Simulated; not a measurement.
# Formation energy of Zn_i in Al₂ZnS₄

A Zn interstitial, placed in a void with 4 neighbours (Zn_i) in Al₂ZnS₄ (Fd3̄m), in a supercell of 56 atoms, by PBEsol. Formation energies are given with chemical potentials of the pure elements. For Zn this is the Zn-rich limit, where the defect costs the least; other conditions shift all charge states alike. The solid line is the lowest formation energy, dotted lines continue each charge state, and the slope is the charge.

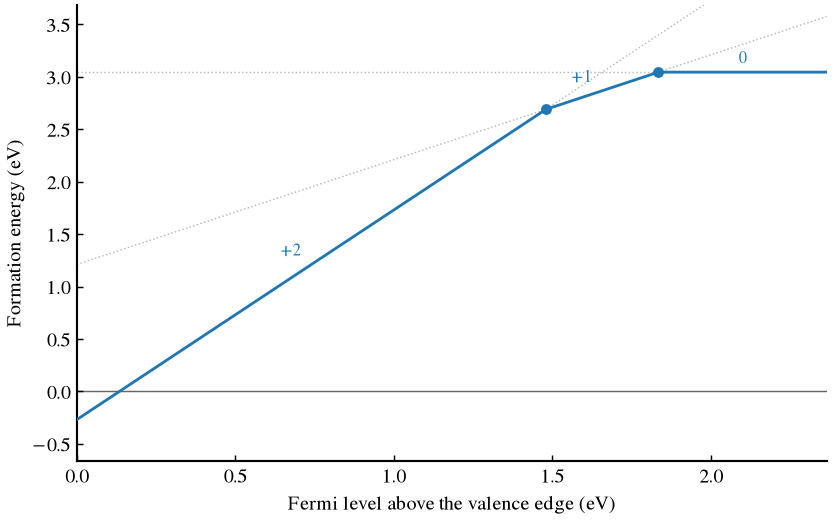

## Read from the plot

1. Which charge state is the lowest with the Fermi level 0.9 eV above the valence edge, and what does the defect cost there?
2. Where is the level ε(+2/+1)?
3. Does it act as a donor or an acceptor when the Fermi level is in the middle of the gap?

## Answers

1. +2, at 1.53 eV.
2. 1.48 eV above the valence edge, which is 0.89 eV below the conduction edge.
3. As a donor: it is positively charged.

Where a line runs below zero the crystal would take up the defect until the Fermi level has moved. Charge states from +2 to −1 were run. In charge state −1 carriers would sit in a band of the host, so it is left out. Only this site was run; in some charge states another one may be lower. Charged states carry corrections for the periodic images and the potential's zero, of up to 1.10 eV. PBEsol gives a gap of 2.36 eV, probably less than the measured one, and it can misplace deep levels by several tenths of an eV. The host's structure is taken as given; whether Al₂ZnS₄ has it at room conditions isn't tested.

Values given without a source come from calculations.

Measured cost of this study's runs, whether or not they are used above, all on 4 threads of Arm Neoverse V1, shared host:

| run | level | formula | atoms | charge | k-mesh | cutoff | runs | wall time |
| --- | --- | --- | --- | --- | --- | --- | --- | --- |
| relaxation of atoms | PBEsol, spin-polarised | Al16Zn9S32 | 57 | -1 | 1×1×1 | 420 eV | 1 | 2.5 min |
| relaxation of atoms | PBEsol | Al16Zn9S32 | 57 | 0 | 1×1×1 | 420 eV | 1 | 62 s |
| relaxation of atoms | PBEsol, spin-polarised | Al16Zn9S32 | 57 | +1 | 1×1×1 | 420 eV | 1 | 2.2 min |
| relaxation of atoms | PBEsol | Al16Zn9S32 | 57 | +2 | 1×1×1 | 420 eV | 1 | 70 s |
| relaxation of atoms | PBEsol, spin-polarised | Al16Zn9S32 | 57 | 0 | 1×1×1 | 420 eV | 1 | 3 min |
| relaxation of atoms | PBEsol | Al2ZnS4 | 56 | 0 | 1×1×1 | 420 eV | 1 | 16 s |
| SCF and bands | PBEsol | Al2ZnS4 | 14 | 0 | 5×5×5 | 420 eV | 2 | 29 s each |
| SCF and fields at the nuclei, from a saved state | PBEsol, spin-polarised | Al16Zn9S32 | 57 | -1 | 2×2×2 | 420 eV | 1 | 3.1 min |
| SCF, from a saved state | PBEsol | Al16Zn9S32 | 57 | 0 | 2×2×2 | 420 eV | 4 | 66 to 92 s each |
| SCF and fields at the nuclei, from a saved state | PBEsol, spin-polarised | Al16Zn9S32 | 57 | +1 | 2×2×2 | 420 eV | 1 | 2.6 min |
| SCF, from a saved state | PBEsol | Al16Zn9S32 | 57 | +2 | 2×2×2 | 420 eV | 1 | 72 s |
| SCF and fields at the nuclei, from a saved state | PBEsol, spin-polarised | Al16Zn9S32 | 57 | 0 | 2×2×2 | 420 eV | 1 | 3.3 min |
| SCF | PBEsol | Al2ZnS4 | 56 | 0 | 2×2×2 | 420 eV | 1 | 27 s |
| place-levels (post-processing) | PBEsol | Al16Zn9S32 | 57 | 0 | – | – | 1 | 0.59 s |

Each time is that of one step. Some steps read the files of earlier runs, which need not all be listed here.
